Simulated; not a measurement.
**ScCo2Si2: single-point calculation**

ScCo2Si2 (I4/mmm, 5 atoms in the cell), computed with DFT PBEsol, scalar-relativistic, plane waves, PAW, no spin polarisation.

The structure derives from a Materials Project entry. Figures and captions count atoms from 1; the log counts them from 0 in places.

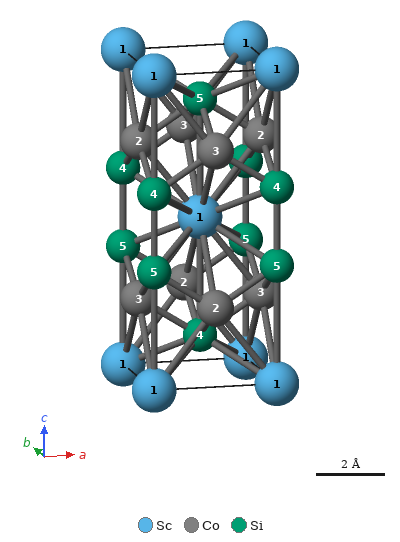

Figure 1. The structure (ball-and-stick view of the cell 2 times as large as that of the calculation, set on its symmetry axes, seen slightly off an axis; atoms are numbered from 1 in the order of the input). An atom can appear more than once, as a periodic image.

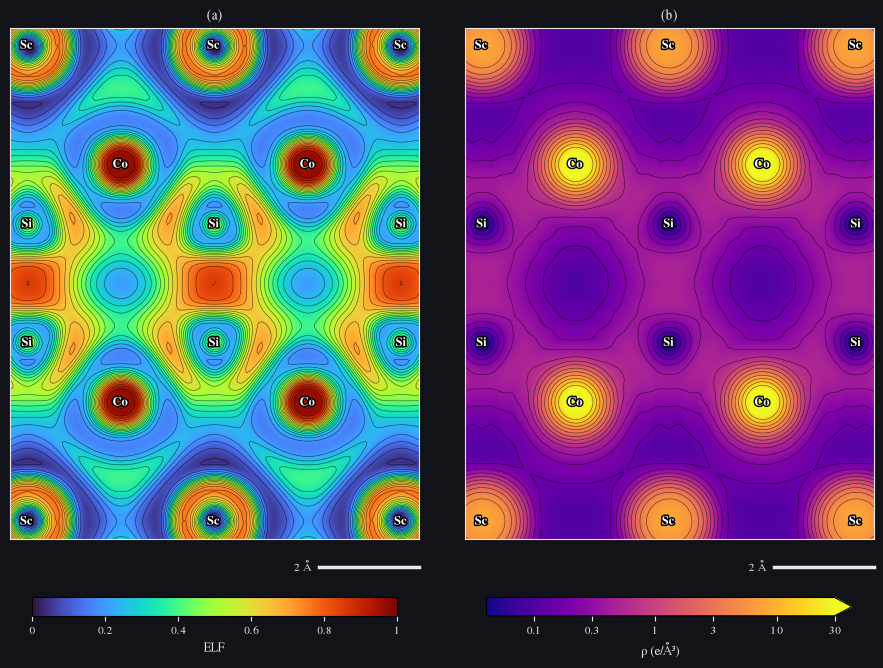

Figure 2. (a) ELF; (b) valence electron density on the (100) plane of the conventional cell. The section cuts through Sc, Co and Si sites. Co–Si (2.22 Å): ρ is about 0.57 e/Å³ halfway; the ELF is about 0.45 at the midpoint. Si–Si (2.38 Å): ρ is about 0.48 e/Å³ halfway, a local maximum along the line; the ELF peaks at about 0.85 between the atoms, which marks localised, shared-pair bonding. Sc–Co (3.03 Å): ρ is about 0.17 e/Å³ halfway, with its minimum of 0.15 e/Å³ about 1.4 Å from Sc; the ELF is about 0.25 at the midpoint (no shared electron pair). Away from the nuclei the density in this plane falls to 0.1 e/Å³ at its lowest. The strong features right at Sc and Co lie inside the PAW spheres (semicore, d or f shells) and say nothing about bonding. In a PAW calculation such maps are meaningful between the atoms, not at the nuclei.

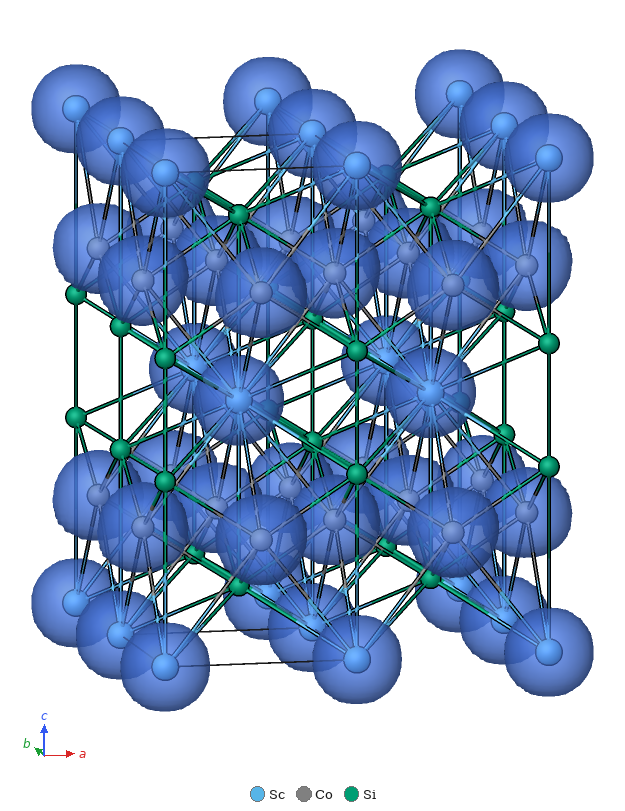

Figure 3. Isosurface of the valence pseudo-density at 0.8 e/Å³ (blue), seen slightly off an axis. Sticks mark near contacts. The outline is the cell set on symmetry axes. At this value the density breaks into separate islands; it holds about 65 % of the electrons treated as valence (semicore included). It is pinched off along the Co–Si (2.22 Å), Si–Si (2.38 Å), Sc–Si (2.91 Å) and Sc–Co (3.03 Å) contacts. On the grid the lowest density along these lines, outside the cores, is 0.5 e/Å³ (Co–Si, 2.22 Å), 0.47 e/Å³ (Si–Si, 2.38 Å), 0.17 e/Å³ (Sc–Si, 2.91 Å) and 0.15 e/Å³ (Sc–Co, 3.03 Å).

These pictures come from the run below.

Input file:
```yaml
crystal:
  lattice:
    - [0.0, -3.749217419, 0.0]
    - [3.749217419, 0.0, 0.0]
    - [-1.8746087095, 1.8746087095, 4.76953987]
  atoms:
    - { symbol: Sc, position: [0.0, 0.0, 0.0] }
    - { symbol: Co, position: [0.25, 0.75, 0.5] }
    - { symbol: Co, position: [0.75, 0.25, 0.5] }
    - { symbol: Si, position: [0.62471662, 0.62471662, 0.24943324] }
    - { symbol: Si, position: [0.37528338, 0.37528338, 0.75056676] }
basis:
  ecutwfc: 420
  fft_grid_basis: typed
kpoints:
  mp_grid: { grid: [10, 10, 10] }
hamiltonian:
  xc: pbesol
  pseudopotentials: { kind: paw }
scf:
  occupations: { method: gaussian, width: 0.05 }
output:
  forces: true
  stress: true
  eigenvalues: true
  bader: true
  write_density: true
  volumetric_format: npy
  elf: true
```

Launch command:
```bash
dft run input.yaml --threads 2 --pin off --max-ram 4096MiB --backend cpu --events-out ev --progress --plain --runs-dir out
```

Output:
```
Engine: dft, aarch64-unknown-linux-gnu
Pseudopotentials: kind: paw
Pseudopotential: Sc, paw, valence charge 11, recommended cutoff 420 eV (normal), Sc.paw
Pseudopotential: Co, paw, valence charge 17, recommended cutoff 420 eV (normal), Co.paw
Pseudopotential: Si, paw, valence charge 4, recommended cutoff 420 eV (normal), Si.paw
Functional definition: PBEsol
  exchange = pbesol_x
  correlation = pbesol_c
Crystal: 5 atoms, lattice volume = 67.044 Å³
Basis set: ecut = 420 eV, 1299 PW (Γ), exchange–correlation on 54×54×80 points (8 copies of the dense FFT grid, shifted against one another)
Bands: 32, of which v1, the nominal top of the filled ones, is band 27 counted from 1 (26 counted from 0)
Symmetry: 16 space group operations
Space group: I4/mmm (ITA 139), of the structure as read, at distance tolerance 4.1e-5 Å
k-points: 102 of 1000
Non-local potential: Sc, projectors of the file, l = 0: 3, l = 1: 2, l = 2: 3, l = 3: 1
Non-local potential: Co, projectors of the file, l = 0: 3, l = 1: 2, l = 2: 3, l = 3: 1
Non-local potential: Si, projectors of the file, l = 0: 2, l = 1: 2, l = 2: 2
PAW form: soft (Blöchl's): semilocal exchange-correlation on the pseudo side does not see the compensation charge
PAW frozen core: Sc, regenerated for the run's functional, and the local potential with it (the file was generated under x = pbe(κ = 0.804, μ = 0.2195149727645171), c = pbe(β = 0.06672455060314922))
PAW frozen core: Co, regenerated for the run's functional, and the local potential with it (the file was generated under x = pbe(κ = 0.804, μ = 0.2195149727645171), c = pbe(β = 0.06672455060314922))
PAW frozen core: Si, regenerated for the run's functional, and the local potential with it (the file was generated under x = pbe(κ = 0.804, μ = 0.2195149727645171), c = pbe(β = 0.06672455060314922))
PAW one-centre angular grid: Sc, 590 points (default); XC on 64 Gauss nodes
PAW one-centre angular grid: Co, 590 points (default); XC on 64 Gauss nodes
PAW one-centre angular grid: Si, 110 points (default); XC on 64 Gauss nodes
Initial density: superposition of atomic densities (neutral atoms: chi_scale 0, normalization atom), corrected by the library's trained network
Initial wavefunctions: pseudopotential atomic-orbital guess
Functional: x = pbesol(κ = 0.804, μ = 0.12345679012345678), c = pbesol(β = 0.046)
SCF iter   1: F=—  HF=-13544.650178 eV  |F-HF|=—  |Δ(HF+E_count)|=         —  Δρ=1.87e-2  dr2=1.72e-1  ethr=1.77e-3  ⟨swp⟩=6.0  Hψ=13132  notcnv=0
preconditioner: auto → Kerker (q_TF=auto, 2.623 Å⁻¹)  [metal: Δε(μ)=0.005 eV  Ē_g=5.224 eV  σ=0.050 eV  W_gap=0.05  n_scr=22 (ndim 8)  ℏωp=24.4 eV  f_vac=0.000  D(μ)=3.46/eV (n_scr^D=32)]
SCF iter   2: F=—  HF=-13544.635669 eV  |F-HF|=—  |Δ(HF+E_count)|=   1.45e-2  Δρ=3.40e-3  dr2=1.15e-2  ethr=3.25e-4  ⟨swp⟩=2.0  Hψ=4521  notcnv=0  defer=102
SCF iter   3: F=—  HF=-13544.634623 eV  |F-HF|=—  |Δ(HF+E_count)|=   1.05e-3  Δρ=1.37e-3  dr2=2.84e-3  ethr=2.17e-5  ⟨swp⟩=1.0  Hψ=3162  notcnv=0  defer=102
SCF iter   4: F=—  HF=-13544.634244 eV  |F-HF|=—  |Δ(HF+E_count)|=   3.79e-4  Δρ=4.15e-4  dr2=1.21e-4  ethr=5.35e-6  ⟨swp⟩=2.2  Hψ=3926  notcnv=0  defer=102
SCF iter   5: F=—  HF=-13544.634220 eV  |F-HF|=—  |Δ(HF+E_count)|=   2.43e-5  Δρ=1.43e-4  dr2=1.05e-5  ethr=2.29e-7  ⟨swp⟩=2.0  Hψ=4456  notcnv=0  defer=102
SCF iter   6: F=—  HF=-13544.634217 eV  |F-HF|=—  |Δ(HF+E_count)|=   2.06e-6  Δρ=6.06e-5  dr2=2.04e-6  ethr=1.98e-8  ⟨swp⟩=2.4  Hψ=5305  notcnv=0  defer=102
SCF iter   7: F=—  HF=-13544.634217 eV  |F-HF|=—  |Δ(HF+E_count)|=   1.35e-7  Δρ=1.44e-5  dr2=1.09e-7  ethr=3.85e-9  ⟨swp⟩=2.1  Hψ=5573  notcnv=0  defer=102
SCF iter   8: F=-13544.634217 eV  HF=-13544.634217 eV  |F-HF|=8.61e-9  |Δ(HF+E_count)|=   1.04e-8  Δρ=4.92e-6  dr2=1.46e-8  ethr=1.89e-10  ⟨swp⟩=7.8  Hψ=12268  notcnv=0
SCF 1 converged in 8 iterations: F = -13544.634217 eV  dr2 = 1.46e-8
  greatest PAW one-centre occupation: 1.000 electrons in one spin orbital (limit 2), on the Co atom at site 2 (counted from 0), in its partial waves of l = 1
SCF converged after 8 iterations
Free energy (F): -13544.634217 eV
Harris-Foulkes:  -13544.634217 eV  (|F-HF|=8.61e-9)
Internal energy: -13544.629834 eV  (E = F + TS)
E sigma→0 (E₀):  -13544.632026 eV
Entropy (-TS):   -0.004383 eV (-0.877 meV/atom)
Fermi energy:    13.814082 eV
--- Per-component energies (eV) ---
  E_band       = -705.410915
  E_kinetic    = 1266.000606
  E_local      = -8704.155112  (includes V_loc(G=0)·N_el)
  E_nonlocal   = 1045.825352
  E_hartree    = 3713.524468
  E_xc         = -535.605493
  E_vxc        = -640.961360  (∫ρ·V_xc dr)
  E_paw        = -4896.822117  (= ΣΔE_a)
  E_vpaw       = -1099.160021  (= ΣTr[D̂ρ^β])
  E_aug_tail   = 0.000114  (compensation charges beyond the density's cutoff)
  E_ewald      = -5433.966636
  E_core_change = 0.568985  (= ΣΔE_core)
  E_smearing   = -0.004383  (= −TS)
  E_closure    = 0.000000  (closes the sum)
  Σ components = -13544.634217   (vs F -13544.634217, Δ=0.00e0)
--- Forces (eV/Å), atoms counted from 1 ---
  atom   1  Sc    -0.00000000     0.00000000     0.00000000
  atom   2  Co     0.00000000     0.00000000     0.00000000
  atom   3  Co     0.00000000     0.00000000    -0.00000000
  atom   4  Si     0.00000000     0.00000000    -0.05601401
  atom   5  Si     0.00000000     0.00000000     0.05601401
  max |Σ_I F_I| component: 3.45e-31 eV/Å
--- Stress (GPa, compression-positive) ---
       -2.209247       0.000000       0.000000
        0.000000      -2.209247       0.000000
        0.000000       0.000000      -1.508806
  P = ⅓ Tr σ = -1.9758 GPa (-19.758 kbar)
--- Band table (eV; the first three rows and the last of 102) ---
  k-point 0: bands = ["-80.7524", "-80.7358", "-44.2724", "-44.2724", "-44.1863", "-44.1863", "-44.1179", "-44.0993", "-35.4326", "-14.1488", "-14.1488", "-14.1460", "2.3871", "7.0384", "7.8366", "10.3655", "10.3655", "10.6841", "10.6874", "11.9776", "11.9776", "12.5110", "12.5775", "13.0527", "13.1575", "13.1575", "13.3794", "13.8259", "15.8335", "16.2145", "16.2145", "17.0823"]
  k-point 1: bands = ["-80.7525", "-80.7358", "-44.2724", "-44.2724", "-44.1863", "-44.1863", "-44.1179", "-44.0993", "-35.4325", "-14.1488", "-14.1488", "-14.1464", "2.4507", "6.5906", "8.2036", "10.3715", "10.3715", "10.6879", "10.7009", "11.9433", "11.9433", "12.3051", "12.6455", "13.1157", "13.1836", "13.1836", "13.5627", "13.8259", "15.8212", "16.2452", "16.2452", "17.1147"]
  k-point 2: bands = ["-80.7525", "-80.7358", "-44.2724", "-44.2724", "-44.1863", "-44.1863", "-44.1179", "-44.0993", "-35.4325", "-14.1487", "-14.1487", "-14.1476", "2.6397", "5.8819", "8.6416", "10.3886", "10.3886", "10.6981", "10.7704", "11.8543", "11.8543", "11.9886", "12.8505", "13.1440", "13.2561", "13.2561", "13.8259", "13.9578", "15.7888", "16.2869", "16.2869", "17.1996"]
  k-point 101: bands = ["-80.7441", "-80.7441", "-44.2830", "-44.2830", "-44.1782", "-44.1782", "-44.1082", "-44.1082", "-35.4250", "-14.2051", "-14.2047", "-14.1333", "4.7966", "7.1560", "8.3474", "8.4474", "10.6409", "10.7869", "10.8009", "11.0293", "11.3809", "11.6274", "11.6699", "12.4623", "12.5305", "12.8139", "12.8265", "14.2521", "14.3040", "16.5120", "16.9133", "17.3661"]
--- Bader charges: 5 sites ---
  site symbol  charge [e]  shift [e]
     0     Sc      1.5314     0.0002
     1     Co     -0.7165     0.0058
     2     Co     -0.7165     0.0058
     3     Si     -0.0492     0.0059
     4     Si     -0.0492     0.0059
  estimated error of the sums over rays = 7.7e-4 e
```

Results in brief:

| quantity | value |
| --- | --- |
| outcome | converged |
| space group (tolerance 0.01 Å) | I4/mmm (139) |
| electrons treated | 53 |
| free energy | −13544.6342 eV |
| Fermi energy | 13.814 eV |
| gap on the k-point mesh | none (metallic) |
| pressure | −1.98 GPa |
| largest force (length of the vector) | 0.056 eV/Å |
| hardware | 2 threads of Arm Neoverse N1, 98 GiB of memory available, shared host |
| wall time | 60 s (CPU time 2 min) |
| peak memory | 0.48 GiB |

Remarks:

The run has no spin polarisation, so a magnetic state may lie lower.
